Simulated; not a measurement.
# GaN (P6_3mc): the host for defect calculations, part 2 of 3

Aim: the runs on the perfect crystal GaN (P6_3mc) that a defect calculation needs first.

Plane-wave PAW DFT, r2SCAN; relaxation of the host's cell and atoms (the session's first sound run).

So far. Step 3 (Dielectric tensors of the host): The principal values of the electronic dielectric tensor are 5.84, 5.84 and 6.02. The principal values of the static dielectric tensor are 10.10, 10.10 and 11.18.

**4. Defect free supercell relaxed in its symmetry**

This step: plane-wave PAW DFT, r2SCAN; relaxation of the defect-free supercell in its symmetry.

System of this step: GaN (P6_3mc). The cell holds 72 atoms: 36 Ga and 36 N. Cell: a = 9.549 Å, b = 9.549 Å, c = 10.367 Å, α = 90.0°, β = 90.0°, γ = 120.0°.

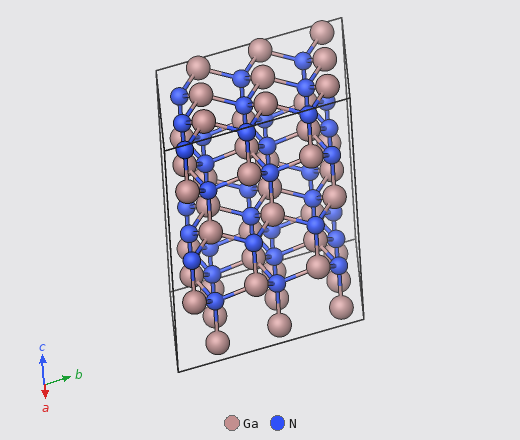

The cell of this step (gallium pink, nitrogen blue). Some periodic images of atoms are drawn too.

File pristine.symmetric/input.yaml:

```yaml
crystal:
  lattice:
    - [9.5492592266, 0.0, 0.0]
    - [-4.7746296133, 8.2699010776, 0.0]
    - [0.0, 0.0, 10.3671611136]
  atoms:
    - { symbol: Ga, position: [0.2222222222, 0.1111111111, 0.249554212] }
    - { symbol: Ga, position: [0.1111111111, 0.2222222222, 0.499554212] }
    - { symbol: "N", position: [0.2222222222, 0.1111111111, 0.437945788] }
    - { symbol: "N", position: [0.1111111111, 0.2222222222, 0.187945788] }
    - { symbol: Ga, position: [0.2222222222, 0.1111111111, 0.7495542121] }
    - { symbol: Ga, position: [0.1111111111, 0.2222222222, 0.999554212] }
    - { symbol: "N", position: [0.2222222222, 0.1111111111, 0.937945788] }
    - { symbol: "N", position: [0.1111111111, 0.2222222222, 0.6879457879] }
    - { symbol: Ga, position: [0.2222222222, 0.4444444444, 0.249554212] }
    - { symbol: Ga, position: [0.1111111111, 0.5555555556, 0.499554212] }
    - { symbol: "N", position: [0.2222222222, 0.4444444444, 0.437945788] }
    - { symbol: "N", position: [0.1111111111, 0.5555555556, 0.187945788] }
    - { symbol: Ga, position: [0.2222222222, 0.4444444444, 0.7495542121] }
    - { symbol: Ga, position: [0.1111111111, 0.5555555556, 0.999554212] }
    - { symbol: "N", position: [0.2222222222, 0.4444444444, 0.937945788] }
    - { symbol: "N", position: [0.1111111111, 0.5555555556, 0.6879457879] }
    - { symbol: Ga, position: [0.2222222222, 0.7777777778, 0.249554212] }
    - { symbol: Ga, position: [0.1111111111, 0.8888888889, 0.499554212] }
    - { symbol: "N", position: [0.2222222222, 0.7777777778, 0.437945788] }
    - { symbol: "N", position: [0.1111111111, 0.8888888889, 0.187945788] }
    - { symbol: Ga, position: [0.2222222222, 0.7777777778, 0.7495542121] }
    - { symbol: Ga, position: [0.1111111111, 0.8888888889, 0.999554212] }
    - { symbol: "N", position: [0.2222222222, 0.7777777778, 0.937945788] }
    - { symbol: "N", position: [0.1111111111, 0.8888888889, 0.6879457879] }
    - { symbol: Ga, position: [0.5555555556, 0.1111111111, 0.249554212] }
    - { symbol: Ga, position: [0.4444444444, 0.2222222222, 0.499554212] }
    - { symbol: "N", position: [0.5555555556, 0.1111111111, 0.437945788] }
    - { symbol: "N", position: [0.4444444444, 0.2222222222, 0.187945788] }
    - { symbol: Ga, position: [0.5555555556, 0.1111111111, 0.7495542121] }
    - { symbol: Ga, position: [0.4444444444, 0.2222222222, 0.999554212] }
    - { symbol: "N", position: [0.5555555556, 0.1111111111, 0.937945788] }
    - { symbol: "N", position: [0.4444444444, 0.2222222222, 0.6879457879] }
    - { symbol: Ga, position: [0.5555555556, 0.4444444444, 0.249554212] }
    - { symbol: Ga, position: [0.4444444444, 0.5555555556, 0.499554212] }
    - { symbol: "N", position: [0.5555555556, 0.4444444444, 0.437945788] }
    - { symbol: "N", position: [0.4444444444, 0.5555555556, 0.187945788] }
    - { symbol: Ga, position: [0.5555555556, 0.4444444444, 0.7495542121] }
    - { symbol: Ga, position: [0.4444444444, 0.5555555556, 0.999554212] }
    - { symbol: "N", position: [0.5555555556, 0.4444444444, 0.937945788] }
    - { symbol: "N", position: [0.4444444444, 0.5555555556, 0.6879457879] }
    - { symbol: Ga, position: [0.5555555556, 0.7777777778, 0.249554212] }
    - { symbol: Ga, position: [0.4444444444, 0.8888888889, 0.499554212] }
    - { symbol: "N", position: [0.5555555556, 0.7777777778, 0.437945788] }
    - { symbol: "N", position: [0.4444444444, 0.8888888889, 0.187945788] }
    - { symbol: Ga, position: [0.5555555556, 0.7777777778, 0.7495542121] }
    - { symbol: Ga, position: [0.4444444444, 0.8888888889, 0.999554212] }
    - { symbol: "N", position: [0.5555555556, 0.7777777778, 0.937945788] }
    - { symbol: "N", position: [0.4444444444, 0.8888888889, 0.6879457879] }
    - { symbol: Ga, position: [0.8888888889, 0.1111111111, 0.249554212] }
    - { symbol: Ga, position: [0.7777777778, 0.2222222222, 0.499554212] }
    - { symbol: "N", position: [0.8888888889, 0.1111111111, 0.437945788] }
    - { symbol: "N", position: [0.7777777778, 0.2222222222, 0.187945788] }
    - { symbol: Ga, position: [0.8888888889, 0.1111111111, 0.7495542121] }
    - { symbol: Ga, position: [0.7777777778, 0.2222222222, 0.999554212] }
    - { symbol: "N", position: [0.8888888889, 0.1111111111, 0.937945788] }
    - { symbol: "N", position: [0.7777777778, 0.2222222222, 0.6879457879] }
    - { symbol: Ga, position: [0.8888888889, 0.4444444444, 0.249554212] }
    - { symbol: Ga, position: [0.7777777778, 0.5555555556, 0.499554212] }
    - { symbol: "N", position: [0.8888888889, 0.4444444444, 0.437945788] }
    - { symbol: "N", position: [0.7777777778, 0.5555555556, 0.187945788] }
    - { symbol: Ga, position: [0.8888888889, 0.4444444444, 0.7495542121] }
    - { symbol: Ga, position: [0.7777777778, 0.5555555556, 0.999554212] }
    - { symbol: "N", position: [0.8888888889, 0.4444444444, 0.937945788] }
    - { symbol: "N", position: [0.7777777778, 0.5555555556, 0.6879457879] }
    - { symbol: Ga, position: [0.8888888889, 0.7777777778, 0.249554212] }
    - { symbol: Ga, position: [0.7777777778, 0.8888888889, 0.499554212] }
    - { symbol: "N", position: [0.8888888889, 0.7777777778, 0.437945788] }
    - { symbol: "N", position: [0.7777777778, 0.8888888889, 0.187945788] }
    - { symbol: Ga, position: [0.8888888889, 0.7777777778, 0.7495542121] }
    - { symbol: Ga, position: [0.7777777778, 0.8888888889, 0.999554212] }
    - { symbol: "N", position: [0.8888888889, 0.7777777778, 0.937945788] }
    - { symbol: "N", position: [0.7777777778, 0.8888888889, 0.6879457879] }
basis:
  ecutwfc: 500
  xc_grid: 2
hamiltonian:
  xc: r2scan
kpoints:
  mp_grid: { grid: [1, 1, 1] }
scf:
  occupations: { method: fermi_dirac, width: 0.01 }
  max_iter: 100
  lower_state_search: "off"
output:
  forces: true
relax:
  f_tol: 0.015
  max_steps: 60
  escape_saddle: false
checkpoint:
  write: "../pristine.symmetric.run"
  compress: false
  write_wavefunctions: false
  write_every: 100000
```

The run is started by

```bash
$ dft run input.yaml --threads 32 --pin off --max-ram 84787MiB --backend cuda --events-out ev --progress --plain --runs-dir out --max-vram 78GiB
```

Numbers of over 12 decimals in the logs are rounded to 6 here.

The log of the run:

```text
[...]
device memory: the entry about to start is reckoned to put 3.9 GiB on a device that reports 175.0 GiB free (of which the cap on the GPU budget leaves the run 78.0 GiB)
GPU FFT provider: cuFFT
GPU libraries: cuBLAS 13.8.1, cuFFT 12.4.0, cuSOLVER 12.3.2
GPU matrix products: emulated (plane waves: as basis.precision tells), large ones in fixed point in workspaces of 1.00 GiB
Crystal: 72 atoms, lattice volume = 818.710 Å³
Basis set: ecut = 500 eV, 20899 PW (Γ), exchange–correlation on 144×144×160 points (8 copies of the dense FFT grid, shifted against one another)
Bands: 396, of which v1, the nominal top of the filled ones, is band 324 counted from 1 (323 counted from 0)
Symmetry: 216 space group operations
[...]
k-points: 1
[...]
GPU buffer pool allocated for 414720 grid points (all kernels)
GPU transforms: local potential: pruned to the plane-wave sphere, on 72×72×75; band sums: pruned to the plane-wave sphere, on 72×72×80
[...]
SCF iter   1: F=-150344.339551 eV  HF=-150343.596853 eV  |Δ(HF+E_count)|=         —  Δρ=1.48e-2  dr2=8.93e-1  dr2_τ=4.00e0  Hψ=1351
[...]
SCF iter   3: F=-150344.777189 eV  HF=-150344.785725 eV  |Δ(HF+E_count)|=   5.97e-3  Δρ=3.94e-3  dr2=5.35e-2  dr2_τ=3.02e-3  Hψ=657
automatic band count: iteration 3 solves 375 bands in place of 396: the levels show a gap, and the empty bands left out lie too high to hold charge; the band table lists the bands solved (type scf.n_extra_bands for more)
SCF iter   4: F=-150344.785406 eV  HF=-150344.784698 eV  |Δ(HF+E_count)|=   1.03e-3  Δρ=5.51e-4  dr2=1.86e-3  dr2_τ=5.42e-4  Hψ=660
[...]
SCF iter   7: F=-150344.785784 eV  HF=-150344.785784 eV  |Δ(HF+E_count)|=   2.52e-6  Δρ=4.99e-6  dr2=2.03e-7  dr2_τ=3.66e-9  Hψ=1026
SCF 1 converged in 7 iterations: F = -150344.785784 eV  dr2 = 2.03e-7
[...]
relax step   1: F+E_penalty+E_count = -150344.78578409 eV  Δ(F+E_penalty+E_count) = +0.000e0 eV  max|allowed force component| = 1.671e-2 eV/Å  Δτ_max = 0.0000 Å  (7 SCF iters, dr2 threshold 5.63e-6 eV, accepted)
[...]
SCF iter   4: F=-150344.785999 eV  HF=-150344.785999 eV  |Δ(HF+E_count)|=   1.12e-7  Δρ=2.05e-6  dr2=2.16e-8  dr2_τ=9.94e-10  Hψ=1083
SCF 2 converged in 4 iterations: F = -150344.785999 eV  dr2 = 2.16e-8
relax step   2: F+E_penalty+E_count = -150344.78599891 eV  Δ(F+E_penalty+E_count) = -2.148e-4 eV  max|allowed force component| = 1.164e-2 eV/Å  Δτ_max = 0.0002 Å  (4 SCF iters, accepted)
[...]
SCF iter   2: F=-150344.785999 eV  HF=-150344.785999 eV  |Δ(HF+E_count)|=   3.32e-9  Δρ=1.25e-6  dr2=8.63e-9  dr2_τ=2.53e-10  Hψ=1032
SCF 3 converged in 2 iterations: F = -150344.785999 eV  dr2 = 8.63e-9
SCF converged after 2 iterations
Free energy (F): -150344.785999 eV
[...]
Internal energy: -150344.785999 eV  (E = F + TS)
E sigma→0 (E₀):  -150344.785999 eV
Fermi energy:    10.725641 eV
[...]
--- Forces (eV/Å), atoms counted from 1 ---
  atom   1  Ga     0.00000000     0.00000000     0.01168344
  atom   2  Ga    -0.00000000     0.00000000     0.01168344
  atom   3  N      0.00000000    -0.00000000    -0.01162320
  atom   4  N     -0.00000000    -0.00000000    -0.01162320
  atom   5  Ga    -0.00000000     0.00000000     0.01168344
  atom   6  Ga    -0.00000000    -0.00000000     0.01168344
  [... 66 more lines of this table ...]
  max |Σ_I F_I| component: 2.17e-3 eV/Å
--- Relaxed structure (2 steps of the walk, 2 accepted, 0 SCFs on fresh bases) ---
  F+E_penalty+E_count = -150344.78599891 eV   max|allowed force component| = 1.164e-2 eV/Å
  atoms:
    - { symbol: Ga, position: [0.222222, 0.111111, 0.249574] }
    - { symbol: Ga, position: [0.111111, 0.222222, 0.499574] }
    - { symbol: N, position: [0.222222, 0.111111, 0.437926] }
    - { symbol: N, position: [0.111111, 0.222222, 0.187926] }
    - { symbol: Ga, position: [0.222222, 0.111111, 0.749574] }
    - { symbol: Ga, position: [0.111111, 0.222222, 0.999574] }
  [... 66 more lines of this table ...]
```

Wall time 2.1 s (1 × NVIDIA GB200 with 32 threads of Arm Neoverse V2, shared host); peak memory 1.3 GiB.

No atom moved by 0.005 Å in the relaxation.

**5. Defect free supercell relaxed from displaced atoms**

This step: plane-wave PAW DFT, r2SCAN; relaxation of the defect-free supercell from random displacements, a test of the host's stability.

pristine.rattled/input.yaml, as its differences from pristine.symmetric/input.yaml of step 4:

```diff
@@ -93,6 +93,6 @@
   f_tol: 0.015
-  max_steps: 60
-  escape_saddle: false
+  max_steps: 120
+  random_displacement: { amplitude: 0.06, seed: 9021 }
 checkpoint:
-  write: "../pristine.symmetric.run"
+  write: "../pristine.rattled.run"
   compress: false
```

The log of the run:

```text
[...]
Crystal: 72 atoms, lattice volume = 818.710 Å³
Basis set: ecut = 500 eV, 20899 PW (Γ), exchange–correlation on 144×144×160 points (8 copies of the dense FFT grid, shifted against one another)
Bands: 396, of which v1, the nominal top of the filled ones, is band 324 counted from 1 (323 counted from 0)
Symmetry: 1 space group operations
k-points: 1
[...]
SCF iter   1: F=-150341.626231 eV  HF=-150340.907009 eV  |Δ(HF+E_count)|=         —  Δρ=1.49e-2  dr2=9.27e-1  dr2_τ=4.06e0  Hψ=1350
[...]
SCF iter   3: F=-150342.078174 eV  HF=-150342.089682 eV  |Δ(HF+E_count)|=   4.71e-3  Δρ=3.89e-3  dr2=5.22e-2  dr2_τ=3.05e-3  Hψ=659
[...]
SCF 1 converged in 7 iterations: F = -150342.087993 eV  dr2 = 1.63e-6
[...]
relax step   1: F+E_penalty+E_count = -150342.08799302 eV  Δ(F+E_penalty+E_count) = +0.000e0 eV  max|allowed force component| = 2.057e0 eV/Å  Δτ_max = 0.0000 Å  (7 SCF iters, dr2 threshold 5.63e-6 eV, accepted)
[...]
relax step   2: F+E_penalty+E_count = -150344.06551880 eV  Δ(F+E_penalty+E_count) = -1.978e0 eV  max|allowed force component| = 1.049e0 eV/Å  Δτ_max = 0.0707 Å  (6 SCF iters, dr2 threshold 1.00e-4 eV, accepted)
relax step   3: F+E_penalty+E_count = -150344.78607490 eV  Δ(F+E_penalty+E_count) = -7.206e-1 eV  max|allowed force component| = 1.648e-2 eV/Å  Δτ_max = 0.0599 Å  (6 SCF iters, dr2 threshold 6.87e-5 eV, accepted)
relax step   4: F+E_penalty+E_count = -150344.78608912 eV  Δ(F+E_penalty+E_count) = -1.422e-5 eV  max|allowed force component| = 1.642e-2 eV/Å  Δτ_max = 0.0000 Å  (5 SCF iters, accepted)
[...]
SCF iter   2: F=-150344.786210 eV  HF=-150344.786212 eV  |Δ(HF+E_count)|=   1.66e-3  Δρ=7.27e-5  dr2=1.63e-5  dr2_τ=2.62e-7  Hψ=750
[...]
SCF iter   5: F=-150344.786213 eV  HF=-150344.786213 eV  |Δ(HF+E_count)|=   5.85e-9  Δρ=1.82e-6  dr2=2.58e-8  dr2_τ=1.67e-9  Hψ=1348
SCF 5 converged in 5 iterations: F = -150344.786213 eV  dr2 = 2.58e-8
[...]
relax step   5: F+E_penalty+E_count = -150344.78621325 eV  Δ(F+E_penalty+E_count) = -1.241e-4 eV  max|allowed force component| = 2.326e-4 eV/Å  Δτ_max = 0.0013 Å  (5 SCF iters, accepted)
[...]
SCF iter   1: F=-150344.786213 eV  HF=-150344.786213 eV  |Δ(HF+E_count)|=         —  Δρ=1.82e-6  dr2=2.58e-8  dr2_τ=1.67e-9  Hψ=1555
[...]
SCF iter   2: F=-150344.786213 eV  HF=-150344.786213 eV  |Δ(HF+E_count)|=   2.36e-9  Δρ=1.03e-6  dr2=8.77e-9  dr2_τ=2.96e-10  Hψ=1160
SCF 6 converged in 2 iterations: F = -150344.786213 eV  dr2 = 8.77e-9
SCF converged after 2 iterations
Free energy (F): -150344.786213 eV
[...]
Internal energy: -150344.786213 eV  (E = F + TS)
E sigma→0 (E₀):  -150344.786213 eV
Fermi energy:    10.726014 eV
[...]
--- Forces (eV/Å), atoms counted from 1 ---
  atom   1  Ga     0.00007076     0.00007471     0.00024424
  atom   2  Ga     0.00006660    -0.00001319     0.00003477
  atom   3  N     -0.00002962    -0.00018088    -0.00002325
  atom   4  N      0.00001854    -0.00008394    -0.00001537
  atom   5  Ga     0.00000479    -0.00009648     0.00013803
  atom   6  Ga    -0.00004781    -0.00000551     0.00004720
  [... 66 more lines of this table ...]
  max |Σ_I F_I| component: 2.63e-3 eV/Å
--- Relaxed structure (5 steps of the walk, 5 accepted, 0 SCFs on fresh bases) ---
  F+E_penalty+E_count = -150344.78621325 eV   max|allowed force component| = 2.326e-4 eV/Å
  atoms:
    - { symbol: Ga, position: [0.222234, 0.110958, 0.249924] }
    - { symbol: Ga, position: [0.111124, 0.222069, 0.499925] }
    - { symbol: N, position: [0.222236, 0.110959, 0.438182] }
    - { symbol: N, position: [0.111123, 0.222069, 0.188183] }
    - { symbol: Ga, position: [0.222234, 0.110956, 0.749924] }
    - { symbol: Ga, position: [0.111121, 0.222065, 0.999925] }
  [... 66 more lines of this table ...]
```

The job ended after 4 s (1 × NVIDIA GB200 with 32 threads; peak memory 1.4 GiB; 13 s of CPU time).

The steps of the relaxation:

```
step  energy less that of the first step (eV)  largest force component (eV/Å)
   1                                   0.0000                          2.0570
   2                                  -1.9775                          1.0487
   3                                  -2.6981                          0.0165
   4                                  -2.6981                          0.0164
   5                                  -2.6982                          0.0002
```

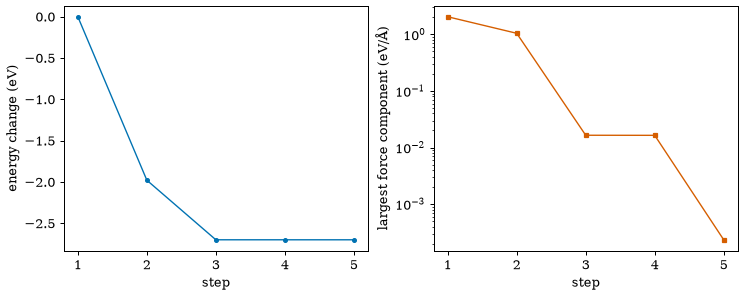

Energy and largest force along the relaxation.

The relaxation ends 37 meV an atom lower than the displaced start, with a largest force component of 2.3e-4 eV/Å.

**6. Host on a dense mesh**

This step: plane-wave PAW DFT, r2SCAN; single point of the defect-free host, a test of the k-point sampling.

System of this step: GaN (P6_3mc). Symmetry: P6_3mc, No. 186, hexagonal system. The conventional cell has a = 3.183 Å, b = 3.183 Å, c = 5.184 Å, α = 90.00°, β = 90.00°, γ = 120.00°. Nearest to Ga lie 4 N at 1.95 Å. Nearest to N lie 4 Ga at 1.95 Å. Farther neighbours and most contacts between anions are not listed.

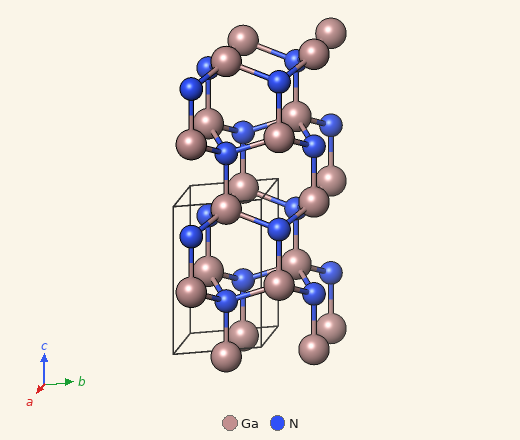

The cell of this step (gallium pink, nitrogen blue). 2×2×2 cells are drawn. Some periodic images of atoms are drawn too.

File dense/input.yaml:

```yaml
crystal:
  lattice:
    - [3.1830864089, 0.0, 0.0]
    - [-1.5915432044, 2.7566336925, 0.0]
    - [0.0, 0.0, 5.1835805568]
  atoms:
    - { symbol: Ga, position: [0.6666666667, 0.3333333333, 0.4991084241] }
    - { symbol: Ga, position: [0.3333333333, 0.6666666667, 0.9991084241] }
    - { symbol: "N", position: [0.6666666667, 0.3333333333, 0.8758915759] }
    - { symbol: "N", position: [0.3333333333, 0.6666666667, 0.3758915759] }
basis:
  ecutwfc: 500
  xc_grid: 2
hamiltonian:
  xc: r2scan
kpoints:
  mp_grid: { grid: [10, 10, 6] }
scf:
  occupations: { method: fermi_dirac, width: 0.01 }
  max_iter: 100
  lower_state_search: "off"
checkpoint:
  write: "../dense.run"
  compress: false
  write_wavefunctions: false
  write_every: 100000
```

The run is started by

```bash
$ dft run input.yaml --threads 32 --pin off --max-ram 84787MiB --backend cpu --events-out ev --progress --plain --runs-dir out
```

The log of the run:

```text
[...]
Crystal: 4 atoms, lattice volume = 45.484 Å³
Basis set: ecut = 500 eV, 1129 PW (Γ), exchange–correlation on 48×48×80 points (8 copies of the dense FFT grid, shifted against one another)
Bands: 22, of which v1, the nominal top of the filled ones, is band 18 counted from 1 (17 counted from 0)
Symmetry: 12 space group operations
[...]
k-points: 56 of 600 (time reversal used)
[...]
SCF iter   1: F=-8352.752997 eV  HF=-8352.711854 eV  |Δ(HF+E_count)|=         —  Δρ=1.25e-2  dr2=2.67e-2  dr2_τ=1.92e-1  Hψ=5435
[...]
SCF iter   8: F=-8352.774689 eV  HF=-8352.774689 eV  |Δ(HF+E_count)|=   2.27e-8  Δρ=8.04e-6  dr2=2.89e-8  dr2_τ=5.07e-10  Hψ=2464
SCF 1 converged in 8 iterations: F = -8352.774689 eV  dr2 = 2.89e-8
[...]
SCF converged after 8 iterations
Free energy (F): -8352.774689 eV
[...]
Internal energy: -8352.774689 eV  (E = F + TS)
E sigma→0 (E₀):  -8352.774689 eV
Fermi energy:    10.665955 eV
[...]
```

Elapsed: 0.63 s, on 32 threads; peak memory 0.33 GiB; 13 s of CPU time.

**7. Defect free supercell at the zone centre**

System of this step: GaN (P6_3mc). The cell holds 72 atoms: 36 Ga and 36 N. Its edges and angles: a = 9.549 Å, b = 9.549 Å, c = 10.367 Å, α = 90.0°, β = 90.0°, γ = 120.0°.

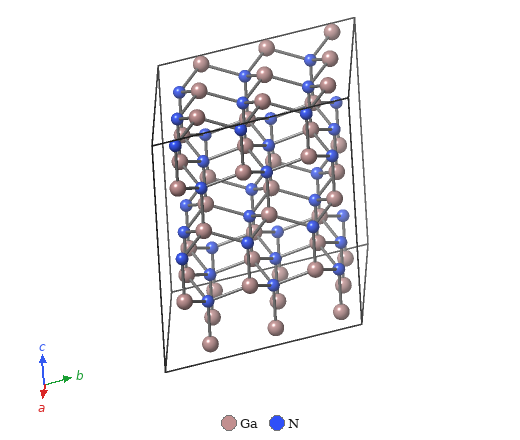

The cell of this step (gallium pink, nitrogen blue). Some periodic images of atoms are drawn too.

pristine.sampling_gamma/input.yaml, as its differences from pristine.rattled/input.yaml of step 5:

```diff
@@ -89,10 +89,4 @@
   lower_state_search: "off"
-output:
-  forces: true
-relax:
-  f_tol: 0.015
-  max_steps: 120
-  random_displacement: { amplitude: 0.06, seed: 9021 }
 checkpoint:
-  write: "../pristine.rattled.run"
+  write: "../pristine.sampling_gamma.run"
   compress: false
```

The run is started by

```bash
$ dft run input.yaml --threads 32 --pin off --max-ram 84787MiB --backend cuda --events-out ev --progress --plain --runs-dir out --max-vram 78GiB
```

The log of the run:

```text
[...]
GPU FFT provider: cuFFT
GPU libraries: cuBLAS 13.8.1, cuFFT 12.4.0, cuSOLVER 12.3.2
[...]
Crystal: 72 atoms, lattice volume = 818.710 Å³
Basis set: ecut = 500 eV, 20899 PW (Γ), exchange–correlation on 144×144×160 points (8 copies of the dense FFT grid, shifted against one another)
Bands: 396, of which v1, the nominal top of the filled ones, is band 324 counted from 1 (323 counted from 0)
Symmetry: 216 space group operations
[...]
k-points: 1
[...]
GPU buffer pool allocated for 414720 grid points (all kernels)
[...]
SCF iter   1: F=-150344.339546 eV  HF=-150343.596845 eV  |Δ(HF+E_count)|=         —  Δρ=1.48e-2  dr2=8.93e-1  dr2_τ=4.00e0  Hψ=1351
[...]
SCF iter   8: F=-150344.785784 eV  HF=-150344.785784 eV  |Δ(HF+E_count)|=   9.09e-8  Δρ=1.64e-6  dr2=2.45e-8  dr2_τ=1.66e-9  Hψ=915
SCF 1 converged in 8 iterations: F = -150344.785784 eV  dr2 = 2.45e-8
[...]
SCF converged after 8 iterations
Free energy (F): -150344.785784 eV
[...]
Internal energy: -150344.785784 eV  (E = F + TS)
E sigma→0 (E₀):  -150344.785784 eV
Fermi energy:    10.725465 eV
[...]
```

Run time: 1.3 s. Hardware: 1 × NVIDIA GB200 with 32 threads; peak memory 1.2 GiB; 3.1 s of CPU time.

[end of part 2 of 3]

[Logs are printed without paths, hosts, clocks, repeated set-up lines and the standing remarks that a program may print on its own settings, such as how far it seeks lower states.]

[Hosts, paths, dates, database ids (printed as entryN), source tags and the programs' standing remarks are cut or masked in the printed files.]

[Runs of the host that timed out are not shown.]

[For some hosts the program warned that the k-mesh of the response run may be too coarse for force constants and the static dielectric constant; such warnings are not always shown.]

[The program warned that the k-mesh of a response run behind this text may be too coarse: force constants, and the static dielectric constant and all else formed from them, are not shown converged.]
